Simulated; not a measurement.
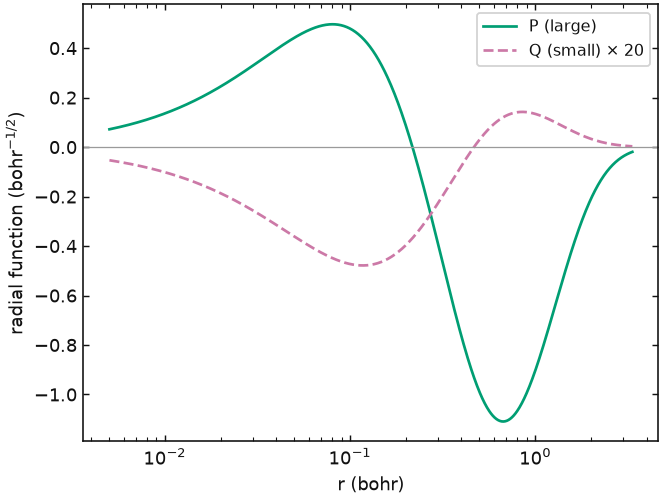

System: the Ne⁺ ion, configuration [He] 2s2 2p5 (open shells shared over both j by 2j + 1). All numbers are computed, not measured: Dirac Kohn-Sham, PW91, spin-unpolarised, spherical densities, point nucleus (the in-house radial solver).

```
Z 10
configuration [He] 2s2 2p5 3s0 3p0
relativity Dirac
functional pw91,pw91
spin unpolarised
j_filling average
nucleus point
c 137.035999084
```

Launched within a batch that task.json describes:
```bash
python run_ks.py task.json out
```

The plot shows the large and small radial components of one occupied spinor.

Q: Which spinor (n, l, j) is it?

Answer: It is 2s1/2. The spinor has κ = −1: the large component has l = 0 and 1 radial node (r = 0.217 bohr), the small one has l = 1. The small component carries 0.015 % of the norm; ⟨r⟩ = 0.864 bohr and the eigenvalue is −55.7 eV. The nodes of P give n − l − 1 and its extent picks the shell; Q has as many nodes as P for κ < 0 and one more for κ > 0.

Cost: the run behind this took 0.09 s on one thread of Arm Neoverse N1. The host was shared, so the time is rough.
